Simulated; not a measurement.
# MnO2: a trial structure relaxed, part 2 of 4

The task: take a trial cell of MnO2 to zero force and stress.

DFT PBE, scalar-relativistic, plane waves, PAW. Earlier steps stand in the parts before.

## 3. Rough relaxation on the coarse mesh

input.yaml

```yaml
crystal:
  lattice:
    - [4.358676, 0.0, 0.0]
    - [0.0, 4.358676, 0.0]
    - [0.0, 0.0, 14.0]
  atoms:
    - { symbol: Mn, position: [0.0, 0.0, 0.5], spin: 4.0 }
    - { symbol: O, position: [0.0, 0.5, 0.5] }
    - { symbol: O, position: [0.5, 0.0, 0.5] }
  periodic: [true, true, false]
basis:
  ecutwfc: 420
kpoints:
  mp_grid: { grid: [4, 4, 1] }
hamiltonian:
  xc: pbe
scf:
  occupations: { method: gaussian, width: 0.1 }
  lower_state_search: "off"
output:
  forces: true
  stress: true
  eigenvalues: true
  populations: true
magnetization:
  spin_polarized: true
relax:
  adjacent_minimum: "off"
  f_tol: 0.04
  max_steps: 70
  cell: { stress_2d_tol: 0.16 }
```

Run with:

```sh
$ dft run input.yaml --threads 1 --pin off --max-ram 2048MiB --backend cpu --events-out ev --progress --plain --runs-dir out
```

Standard output:

```text
Warning: crystal.periodic: the lattice vector that does not repeat stood 0.000° off the slab's normal, 14.000 Å along it as the deck builds it. The run solves the slab on a vector along the normal, 23.800 Å long, with every atom where it was (on the deck's vector they left 14.00 Å outside them, and the widest stretch free of ions among them is 0.00 Å). A fractional position that the run reports is one of the run's cell, which starts as this one, and not of the deck's: it goes into a deck with that cell's vectors. The slab on that cell runs as it stands in a deck that lists each atom with its symbol and moment, types crystal.periodic and leaves out crystal.checkpoint, crystal.saddle_side, crystal.structure_sha256, crystal.space_group, crystal.setting, crystal.reduce_to_primitive, crystal.supercell, crystal.defects and each atom's wyckoff. Where those keys changed the vectors of the plane, lay the indices of each lattice_plane and lattice_line anew on these rows. Along the normal they count this vector already. An outside_sphere can name other atoms there (type this run's as sites). In the order of the run's atom list the slab is: crystal.lattice: [[4.358676, 0.0, 0.0], [0.0, 4.358676, 0.0], [0.0, 0.0, 23.8]]; position: [0.0, 0.0, 0.2941176470588235]; position: [0.0, 0.5, 0.2941176470588235]; position: [0.5, 0.0, 0.2941176470588235];
Warning: RAYON_NUM_THREADS=1 ignored (pool sized by the plan → 1); use --threads N
crystal.periodic: the lattice vector that does not repeat stood 0.000° off the slab's normal, 14.000 Å along it as the deck builds it. The run solves the slab on a vector along the normal, 23.800 Å long, with every atom where it was (on the deck's vector they left 14.00 Å outside them, and the widest stretch free of ions among them is 0.00 Å). A fractional position that the run reports is one of the run's cell, which starts as this one, and not of the deck's: it goes into a deck with that cell's vectors. The slab on that cell runs as it stands in a deck that lists each atom with its symbol and moment, types crystal.periodic and leaves out crystal.checkpoint, crystal.saddle_side, crystal.structure_sha256, crystal.space_group, crystal.setting, crystal.reduce_to_primitive, crystal.supercell, crystal.defects and each atom's wyckoff. Where those keys changed the vectors of the plane, lay the indices of each lattice_plane and lattice_line anew on these rows. Along the normal they count this vector already. An outside_sphere can name other atoms there (type this run's as sites). In the order of the run's atom list the slab is: crystal.lattice: [[4.358676, 0.0, 0.0], [0.0, 4.358676, 0.0], [0.0, 0.0, 23.8]]; position: [0.0, 0.0, 0.2941176470588235]; position: [0.0, 0.5, 0.2941176470588235]; position: [0.5, 0.0, 0.2941176470588235];
Engine: dft, aarch64-unknown-linux-gnu
Pseudopotentials: kind: paw
Pseudopotential: Mn, paw, valence charge 15, recommended cutoff 420 eV (normal), Mn.paw
Pseudopotential: O, paw, valence charge 6, recommended cutoff 420 eV (normal), O.paw
Functional definition: PBE
  parameter kappa = 0.804
  parameter beta = 0.06672455060314922
  exchange = pbe_x(kappa = kappa, mu = beta*pi^2/3)
  correlation = pbe_c(beta = beta)
Crystal: 3 atoms, lattice volume = 452.154 Å³
Basis set: ecut = 420 eV, 8823 PW (Γ), exchange–correlation on 60×60×320 points (8 copies of the dense FFT grid, shifted against one another)
Bands: 20, of which v1, the nominal top of the filled ones, is band 14 counted from 1 (13 counted from 0)
Symmetry: 16 space group operations
Space group: P4/mmm (ITA 123), of the structure as read, at distance tolerance 7.7e-5 Å
Magnetic group: BNS 123.339 (UNI 999), of the structure as read, at distance tolerance 7.7e-5 Å
k-points: 6 of 16
Non-local potential: Mn, projectors of the file, l = 0: 3, l = 1: 2, l = 2: 3, l = 3: 1
Non-local potential: O, projectors of the file, l = 0: 2, l = 1: 2, l = 2: 1
PAW form: soft (Blöchl's): semilocal exchange-correlation on the pseudo side does not see the compensation charge
PAW one-centre angular grid: Mn, 590 points (default); XC on 64 Gauss nodes
PAW one-centre angular grid: O, 110 points (default); XC on 64 Gauss nodes
Initial density: superposition of atomic densities (neutral atoms: chi_scale 0, normalization atom)
Starting moments: Σ|m| = 4 μB on 1 of 3 sites
Initial wavefunctions: pseudopotential atomic-orbital guess
Functional: x = pbe(κ = 0.804, μ = 0.2195149727645171), c = pbe(β = 0.06672455060314922)
SCF iter   1: F=—  HF=-5032.152414 eV  |F-HF|=—  |Δ(HF+E_count)|=         —  Δρ=4.63e-2 (↑4.63e-2 ↓3.34e-2)  dr2=3.41e1  dr2_m=8.16e-1  M=3.000 μB ∫|m|=3.457 μB  β_m=0.30  ethr=3.10e-3  ⟨swp⟩=6.8  Hψ=1335  notcnv=0
preconditioner: auto → LDOS  [metal: Δε(μ)=0.095 eV  Ē_g=10.187 eV  σ=0.100 eV  W_gap=0.47  n_scr=40 (ndim 8)  ℏωp=7.6 eV  f_vac=0.813  D(μ)=3.84/eV (n_scr^D=8)]
spin=Collinear: LDOS preconditioning applied to the charge; magnetization (m = ρ↑ − ρ↓) channel mixes plain (no charge-response kernel on spin).
SCF iter   2: F=—  HF=-5030.023081 eV  |F-HF|=—  |Δ(HF+E_count)|=    2.13e0  Δρ=3.52e-2 (↑3.52e-2 ↓2.56e-2)  dr2=1.97e1  dr2_m=5.04e-1  M=3.000 μB ∫|m|=3.774 μB  β_m=0.30  ethr=3.10e-3  ⟨swp⟩=2.2  Hψ=490  notcnv=0  defer=18
Mixer restart at iter 2: flushing history
preconditioner: auto → Resta (q_TF=auto, 1.706 Å⁻¹)  ε∞=1.6  [insulator: Δε(μ)=0.177 eV  Ē_g=9.464 eV  σ=0.100 eV  W_gap=0.61  n_scr=40 (ndim 8)  ℏωp=7.6 eV  f_vac=0.820  D(μ)=2.44/eV (n_scr^D=6)  ε∞_Penn≈1.6  vacuum switching on, ρ_ref=6.5e-3 e/Å³]
spin=Collinear: Resta preconditioning applied to the charge; magnetization (m = ρ↑ − ρ↓) channel mixes plain (no charge-response kernel on spin).
spin-set hold released at iteration 2 (the charge has settled, or the pull on large starting moments outlasts its swing): the magnetisation degrees of freedom join the quasi-Newton model from the next iteration; the mixer history was flushed
SCF iter   3: F=—  HF=-5038.635037 eV  |F-HF|=—  |Δ(HF+E_count)|=    8.61e0  Δρ=1.48e-1 (↑6.24e-2 ↓1.48e-1)  dr2=2.15e2  dr2_m=1.01e1  M=0.982 μB ∫|m|=1.010 μB  β_m=0.12  ethr=3.10e-3  ⟨swp⟩=4.0  Hψ=666  notcnv=0  defer=18  recentre
SCF iter   4: F=—  HF=-5028.866175 eV  |F-HF|=—  |Δ(HF+E_count)|=    9.77e0  Δρ=2.06e-2 (↑1.85e-2 ↓2.06e-2)  dr2=8.41e0  dr2_m=2.03e-1  M=3.007 μB ∫|m|=4.156 μB  β_m=0.16  ethr=3.10e-3  ⟨swp⟩=3.6  Hψ=684  notcnv=0  defer=8
SCF iter   5: F=—  HF=-5028.280688 eV  |F-HF|=—  |Δ(HF+E_count)|=   5.85e-1  Δρ=1.20e-2 (↑1.20e-2 ↓9.24e-3)  dr2=1.97e-1  dr2_m=4.07e-1  M=3.229 μB ∫|m|=4.682 μB  β_m=0.37  ethr=3.10e-3  ⟨swp⟩=2.2  Hψ=439  notcnv=0  defer=13
SCF iter   6: F=—  HF=-5028.449512 eV  |F-HF|=—  |Δ(HF+E_count)|=   1.69e-1  Δρ=1.27e-2 (↑8.99e-3 ↓1.27e-2)  dr2=1.76e0  dr2_m=1.64e-1  M=3.040 μB ∫|m|=4.636 μB  β_m=0.17  ethr=7.29e-4  ⟨swp⟩=3.0  Hψ=549  notcnv=0  defer=18  recentre
SCF iter   7: F=—  HF=-5028.360090 eV  |F-HF|=—  |Δ(HF+E_count)|=   8.94e-2  Δρ=1.03e-2 (↑6.04e-3 ↓1.03e-2)  dr2=4.11e-1  dr2_m=2.28e-1  M=3.090 μB ∫|m|=4.824 μB  β_m=0.18  ethr=7.29e-4  ⟨swp⟩=2.3  Hψ=345  notcnv=0  defer=18
SCF iter   8: F=—  HF=-5028.480592 eV  |F-HF|=—  |Δ(HF+E_count)|=   1.21e-1  Δρ=7.53e-3 (↑5.76e-3 ↓7.53e-3)  dr2=3.46e-1  dr2_m=1.22e-1  M=3.000 μB ∫|m|=5.188 μB  β_m=0.14  ethr=7.29e-4  ⟨swp⟩=2.1  Hψ=295  notcnv=0  defer=18
SCF iter   9: F=—  HF=-5028.604152 eV  |F-HF|=—  |Δ(HF+E_count)|=   1.24e-1  Δρ=1.14e-2 (↑1.14e-2 ↓4.33e-3)  dr2=4.50e-1  dr2_m=1.92e-1  M=3.000 μB ∫|m|=5.551 μB  β_m=0.76  ethr=7.29e-4  ⟨swp⟩=3.4  Hψ=520  notcnv=0  defer=18
SCF iter  10: F=—  HF=-5028.430538 eV  |F-HF|=—  |Δ(HF+E_count)|=   1.74e-1  Δρ=1.34e-2 (↑1.34e-2 ↓1.28e-2)  dr2=4.68e-2  dr2_m=6.78e-1  M=3.000 μB ∫|m|=6.110 μB  β_m=0.88  ethr=7.29e-4  ⟨swp⟩=2.1  Hψ=443  notcnv=0  defer=18
SCF iter  11: F=—  HF=-5028.566273 eV  |F-HF|=—  |Δ(HF+E_count)|=   1.36e-1  Δρ=4.38e-3 (↑2.82e-3 ↓4.38e-3)  dr2=1.65e-2  dr2_m=5.15e-2  M=3.000 μB ∫|m|=5.509 μB  β_m=0.80  ethr=1.73e-4  ⟨swp⟩=3.1  Hψ=561  notcnv=0  defer=20
SCF iter  12: F=—  HF=-5028.596056 eV  |F-HF|=—  |Δ(HF+E_count)|=   2.98e-2  Δρ=3.62e-3 (↑3.62e-3 ↓1.54e-3)  dr2=2.70e-2  dr2_m=2.63e-2  M=3.000 μB ∫|m|=5.611 μB  β_m=0.90  ethr=6.12e-5  ⟨swp⟩=2.6  Hψ=408  notcnv=0  defer=20
SCF iter  13: F=—  HF=-5028.609507 eV  |F-HF|=—  |Δ(HF+E_count)|=   1.35e-2  Δρ=2.91e-3 (↑2.91e-3 ↓8.47e-4)  dr2=1.92e-2  dr2_m=1.31e-2  M=3.000 μB ∫|m|=5.675 μB  β_m=0.95  ethr=6.12e-5  ⟨swp⟩=2.0  Hψ=284  notcnv=0  defer=20
SCF iter  14: F=—  HF=-5028.617406 eV  |F-HF|=—  |Δ(HF+E_count)|=   7.90e-3  Δρ=2.00e-3 (↑2.00e-3 ↓1.02e-3)  dr2=3.71e-2  dr2_m=2.59e-3  M=3.000 μB ∫|m|=5.770 μB  β_m=0.81  ethr=6.12e-5  ⟨swp⟩=2.0  Hψ=443  notcnv=0  defer=20
SCF iter  15: F=—  HF=-5028.613422 eV  |F-HF|=—  |Δ(HF+E_count)|=   3.98e-3  Δρ=4.16e-4 (↑4.16e-4 ↓3.09e-4)  dr2=9.04e-5  dr2_m=5.18e-4  M=3.000 μB ∫|m|=5.734 μB  β_m=0.91  ethr=6.12e-5  ⟨swp⟩=2.2  Hψ=383  notcnv=0  defer=20
SCF iter  16: F=—  HF=-5028.613650 eV  |F-HF|=—  |Δ(HF+E_count)|=   2.28e-4  Δρ=4.34e-4 (↑4.34e-4 ↓4.61e-5)  dr2=5.19e-4  dr2_m=1.87e-4  M=3.000 μB ∫|m|=5.753 μB  β_m=0.91  ethr=3.35e-7  ⟨swp⟩=3.0  Hψ=490  notcnv=0  defer=20
SCF iter  17: F=—  HF=-5028.613683 eV  |F-HF|=—  |Δ(HF+E_count)|=   3.32e-5  Δρ=6.06e-5 (↑6.06e-5 ↓1.08e-5)  dr2=4.50e-6  dr2_m=4.40e-6  M=3.000 μB ∫|m|=5.750 μB  β_m=0.91  ethr=3.35e-7  ⟨swp⟩=2.0  Hψ=377  notcnv=0  defer=20
SCF iter  18: F=—  HF=-5028.613091 eV  |F-HF|=—  |Δ(HF+E_count)|=   5.92e-4  Δρ=3.70e-5 (↑3.70e-5 ↓8.51e-6)  dr2=5.45e-6  dr2_m=1.17e-6  M=3.000 μB ∫|m|=5.749 μB  β_m=0.78  ethr=1.67e-8  ⟨swp⟩=2.4  Hψ=397  notcnv=0  defer=20
SCF iter  19: F=—  HF=-5028.613090 eV  |F-HF|=—  |Δ(HF+E_count)|=   6.17e-7  Δρ=5.52e-6 (↑5.52e-6 ↓2.99e-6)  dr2=1.80e-7  dr2_m=2.62e-8  M=3.000 μB ∫|m|=5.749 μB  β_m=0.89  ethr=1.67e-8  ⟨swp⟩=2.5  Hψ=377  notcnv=0  defer=20
SCF iter  20: F=-5028.613090 eV  HF=-5028.613090 eV  |F-HF|=1.99e-8  |Δ(HF+E_count)|=   5.70e-8  Δρ=1.59e-6 (↑1.59e-6 ↓7.24e-7)  dr2=2.11e-8  dr2_m=1.37e-9  M=3.000 μB ∫|m|=5.749 μB  ethr=3.70e-10  ⟨swp⟩=11.2  Hψ=1301  notcnv=0
SCF 1 converged in 20 iterations: F = -5028.613090 eV  dr2 = 2.11e-8
relax step   1: F+E_penalty+E_count = -5028.61308999 eV  Δ(F+E_penalty+E_count) = +0.000e0 eV  max|allowed force component| = 9.171e-30 eV/Å  Δτ_max = 0.0000 Å  P = -9.142 N/m  Ω = 452.154 Å³  fix = [c, alpha, beta]  reactions: c +0.000 N/m  (20 SCF iters, dr2 threshold 1.00e-7 eV, accepted)
[... from here on, the SCF cycles and remarks between the steps are left out ...]
relax step   2: F+E_penalty+E_count = -5029.70946142 eV  Δ(F+E_penalty+E_count) = -1.096e0 eV  max|allowed force component| = 3.402e-30 eV/Å  Δτ_max = 0.0000 Å  P = -10.001 N/m  Ω = 409.143 Å³  energy of the carried Pulay correction = +1.463e-2 eV  fix = [c, alpha, beta]  reactions: c +0.000 N/m  (10 SCF iters, dr2 threshold 3.00e-7 eV, accepted)
relax step   3: F+E_penalty+E_count = -5030.81421831 eV  Δ(F+E_penalty+E_count) = -1.105e0 eV  max|allowed force component| = 3.172e-30 eV/Å  Δτ_max = 0.0000 Å  P = -9.788 N/m  Ω = 368.282 Å³  energy of the carried Pulay correction = +2.995e-2 eV  fix = [c, alpha, beta]  reactions: c +0.000 N/m  (12 SCF iters, dr2 threshold 3.00e-7 eV, accepted)
relax step   4: F+E_penalty+E_count = -5031.66466715 eV  Δ(F+E_penalty+E_count) = -8.504e-1 eV  max|allowed force component| = 3.747e-30 eV/Å  Δτ_max = 0.0000 Å  P = -5.818 N/m  Ω = 329.570 Å³  energy of the carried Pulay correction = +4.595e-2 eV  fix = [c, alpha, beta]  reactions: c +0.000 N/m  (15 SCF iters, dr2 threshold 3.00e-7 eV, accepted)
relax step   5: F+E_penalty+E_count = -5031.81600669 eV  Δ(F+E_penalty+E_count) = -1.513e-1 eV  max|allowed force component| = 6.845e-24 eV/Å  Δτ_max = 0.0000 Å  P = +3.908 N/m  Ω = 293.781 Å³  energy of the carried Pulay correction = +6.222e-2 eV  fix = [c, alpha, beta]  reactions: c +0.000 N/m  (14 SCF iters, dr2 threshold 3.00e-7 eV, accepted)
relax step   6: F+E_penalty+E_count = -5031.87191708 eV  Δ(F+E_penalty+E_count) = -5.591e-2 eV  max|allowed force component| = 1.906e-29 eV/Å  Δτ_max = 0.0000 Å  P = +0.391 N/m  Ω = 304.781 Å³  energy of the carried Pulay correction = +5.706e-2 eV  fix = [c, alpha, beta]  reactions: c +0.000 N/m  (12 SCF iters, dr2 threshold 3.00e-7 eV, accepted)
relax step   7: F+E_penalty+E_count = -5031.87193905 eV  Δ(F+E_penalty+E_count) = -2.197e-5 eV  max|allowed force component| = 5.949e-30 eV/Å  Δτ_max = 0.0000 Å  P = -0.024 N/m  Ω = 306.073 Å³  energy of the carried Pulay correction = +5.646e-2 eV  fix = [c, alpha, beta]  reactions: c +0.000 N/m  (7 SCF iters, dr2 threshold 3.00e-7 eV, accepted)
relax step   8: F+E_penalty+E_count = -5031.85920655 eV  Δ(F+E_penalty+E_count) = +1.273e-2 eV  max|allowed force component| = 9.992e-30 eV/Å  Δτ_max = 0.0000 Å  P = -0.193 N/m  Ω = 306.073 Å³  fix = [c, alpha, beta]  reactions: c +0.000 N/m  stress off target by 1.93e-1 N/m on what of the cell is left free  SCF on the basis re-selected at this cell (its energy is not comparable with the rows above)  (8 SCF iters)
relax step   9: F+E_penalty+E_count = -5031.85964656 eV  Δ(F+E_penalty+E_count) = -4.400e-4 eV  max|allowed force component| = 7.363e-30 eV/Å  Δτ_max = 0.0000 Å  P = -0.000 N/m  Ω = 305.486 Å³  energy of the carried Pulay correction = +2.913e-4 eV  fix = [c, alpha, beta]  reactions: c +0.000 N/m  (6 SCF iters, dr2 threshold 9.27e-8 eV, accepted)
relax step  10: F+E_penalty+E_count = -5031.85927374 eV  Δ(F+E_penalty+E_count) = +3.728e-4 eV  max|allowed force component| = 2.104e-30 eV/Å  Δτ_max = 0.0000 Å  P = -0.006 N/m  Ω = 305.486 Å³  fix = [c, alpha, beta]  reactions: c +0.000 N/m  stress off target by 5.59e-3 N/m on what of the cell is left free  SCF on the basis re-selected at this cell (its energy is not comparable with the rows above)  (5 SCF iters)
basis re-selected at this cell: Δ(F+E_penalty+E_count) = +3.728e-4 eV, ΔP = -0.005 N/m vs the last step (what re-selecting the basis moved, of the pressure what is left beyond the Pulay correction that the steps carried, after the strain that the cell walked since its last selection, with what the two solves' SCF thresholds leave and, on support functions, any second-order correction that the steps lacked; it is no measure of the basis error at this ecutwfc). This SCF's stress stands 5.59e-3 N/m from its target on what of the cell is left free (relax.cell.stress_2d_tol is 1.60e-1 N/m) and its largest allowed force component is 2.10e-30 eV/Å (relax.f_tol is 4.00e-2 eV/Å): within both
SCF converged after 5 iterations
Magnetization: 3.1071 μB (15.0535 up, 11.9465 down)
Absolute magnetization: 3.2299 μB (∫|ρ↑−ρ↓|, with the PAW one-centre terms)
Spin contamination: 0.1039 ħ² per cell (⟨S²⟩ above its minimum at these occupations)
Per-site moments (μB) at R_I (Å): [(2.438890546325335, 0.7389266563276036), (-0.010367612903389221, 0.7389266563276036), (-0.010367612903389426, 0.7389266563276036)]
Free energy (F): -5031.859274 eV
Harris-Foulkes:  -5031.859274 eV  (|F-HF|=1.06e-10)
Internal energy: -5031.856022 eV  (E = F + TS)
E sigma→0 (E₀):  -5031.857648 eV
Entropy (-TS):   -0.003251 eV (-1.084 meV/atom)
Fermi energy:    -5.067514 eV
--- Per-component energies (eV) ---
  E_band       = -712.804298
  E_kinetic    = 645.434269
  E_local      = -31080.770366  (includes V_loc(G=0)·N_el)
  E_nonlocal   = 334.322231
  E_hartree    = 15039.037527
  E_xc         = -258.101525
  E_vxc        = -329.465186  (∫ρ·V_xc dr)
  E_paw        = -1610.986861  (= ΣΔE_a)
  E_vpaw       = -360.405222  (= ΣTr[D̂ρ^β])
  E_aug_tail   = 0.004812  (compensation charges beyond the density's cutoff)
  E_ewald      = 11899.203892
  E_smearing   = -0.003251  (= −TS)
  E_closure    = 0.000000  (closes the sum)
  Σ components = -5031.859274   (vs F -5031.859274, Δ=0.00e0)
--- Forces (eV/Å), atoms counted from 1 ---
  atom   1  Mn     0.00000000     0.00000000     0.00000000
  atom   2  O      0.00000000     0.00000000     0.00000000
  atom   3  O      0.00000000     0.00000000     0.00000000
  max |Σ_I F_I| component: 3.16e-30 eV/Å
--- 2D stress c σ (N/m, compression-positive) ---
       -0.005591       0.000000       0.000000
        0.000000      -0.005591       0.000000
        0.000000       0.000000       0.000000
  P = ½ c Tr σ = -0.0056 N/m
--- Band table (eV; the first three rows and the last of 12) ---
  k-point 0 ↑: bands = ["-87.0434", "-55.8260", "-55.7017", "-55.7017", "-23.7157", "-22.4957", "-9.0679", "-9.0679", "-8.7099", "-7.7899", "-7.7864", "-7.7864", "-7.7496", "-6.6999", "-6.0099", "-6.0099", "-5.3034", "-1.0589 (-1.0591°)", "-0.5654", "0.4153"]
  k-point 1 ↑: bands = ["-87.0434", "-55.8255", "-55.7070", "-55.7013", "-23.4111", "-22.4498", "-10.8225", "-9.3820", "-9.2642", "-8.2066", "-7.7760", "-7.7686", "-7.5804", "-6.9219", "-5.6514", "-5.1875", "-3.6707", "-0.2025 (-0.2028°)", "0.0354", "1.1738"]
  k-point 2 ↑: bands = ["-87.0434", "-55.8251", "-55.7123", "-55.7008", "-23.0920", "-22.3786", "-12.1503", "-9.8178", "-9.5002", "-8.3728", "-7.7655", "-7.7172", "-7.5130", "-7.2833", "-4.8133", "-4.5668", "-2.9532", "1.2220 (1.2220°)", "1.8450", "2.0579"]
  k-point 5 ↓: bands = ["-83.7636", "-52.7819", "-52.7819", "-52.0852", "-22.2699", "-22.2699", "-11.6469", "-11.3110", "-10.4886", "-8.5866", "-8.5866", "-4.9567", "-3.9121", "-2.6187", "-2.6187", "-2.3859", "1.7169", "2.5651", "4.6387", "4.6387"]
  ° read free of the cell's end (the report's vacuum.weakly_bound_levels)
--- Relaxed structure (8 steps of the walk, 8 accepted, 2 SCFs on fresh bases) ---
  F+E_penalty+E_count = -5031.85927374 eV   max|allowed force component| = 2.104e-30 eV/Å   (the final SCF, on the basis selected at the relaxed cell)
  cell:  # Å, volume = 305.4863 Å³
    - [3.582674697345957, -1.0144102152246726e-32, 0.0]
    - [-1.0144102152246726e-32, 3.582674697345957, 0.0]
    - [0.0, 0.0, 23.8]
  atoms:
    - { symbol: Mn, position: [-8.74517020367224e-36, -8.054762029682998e-37, 0.2941176470588235] }
    - { symbol: O, position: [7.134217797703545e-36, 0.5, 0.2941176470588235] }
    - { symbol: O, position: [0.5, -4.602721159792958e-37, 0.2941176470588235] }
--- Löwdin populations: 3 sites ---
  site symbol       q [e]    m [muB]
     0     Mn     13.6618     3.0293
     1      O      6.6154     0.0208
     2      O      6.6154     0.0208
  spilling = 0.003979 (of n_electrons = 27.000000)
```

Run time: 95 s. Hardware: 1 thread of Arm Neoverse V1, shared host; peak memory 0.59 GiB.

Step by step:

| step | energy from step 1 (eV/cell) | largest force component (eV/Å) | area (Å²) |
| --- | --- | --- | --- |
| 1 | 0.0000 | 0.0000 | 18.998 |
| 2 | -1.0964 | 0.0000 | 17.191 |
| 3 | -2.2011 | 0.0000 | 15.474 |
| 4 | -3.0516 | 0.0000 | 13.847 |
| 5 | -3.2029 | 0.0000 | 12.344 |
| 6 | -3.2588 | 0.0000 | 12.806 |
| 7 | -3.2588 | 0.0000 | 12.860 |
| 8 | -3.2461 | 0.0000 | 12.860 |
| 9 | -3.2466 | 0.0000 | 12.836 |
| 10 | -3.2462 | 0.0000 | 12.836 |

Step 1 is the start. The plane-wave basis is chosen anew at steps 8, 10, where the geometry repeats and the energy can jump. The program itself set the box along c to 23.8 Å, to cut off the images.

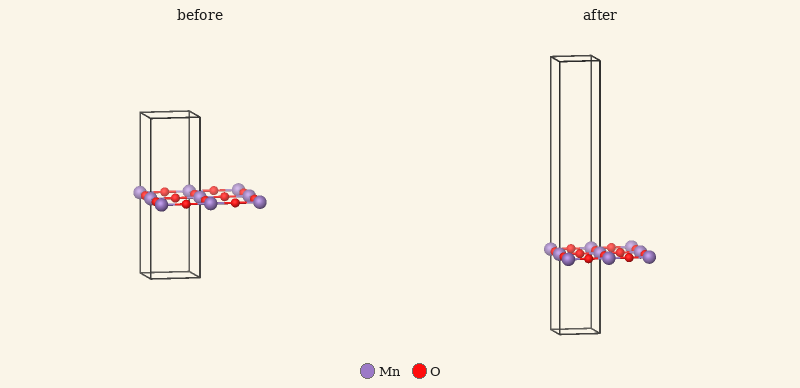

The sheet before (left) and after (right) the relaxation, at one scale.

|  | before | after |
| --- | --- | --- |
| a (Å) | 4.359 | 3.583 |
| b (Å) | 4.359 | 3.583 |
| γ (°) | 90.0 | 90.0 |
| area (Å²/atom) | 6.33 | 4.28 |
| thickness between outermost nuclei (Å) | 0.00 | 0.00 |
| shortest distance (Å) | 2.179 | 1.791 |
| layer group | p4/mmm (No. 61) | p4/mmm (No. 61) |

Site by site:

| atom | moment in the atom's sphere (μB) | Löwdin electrons |
| --- | --- | --- |
| Mn1 | 2.44 | 13.66 |
| O2 | -0.01 | 6.62 |
| O3 | -0.01 | 6.62 |

(Part 2 of 4 ends here.)
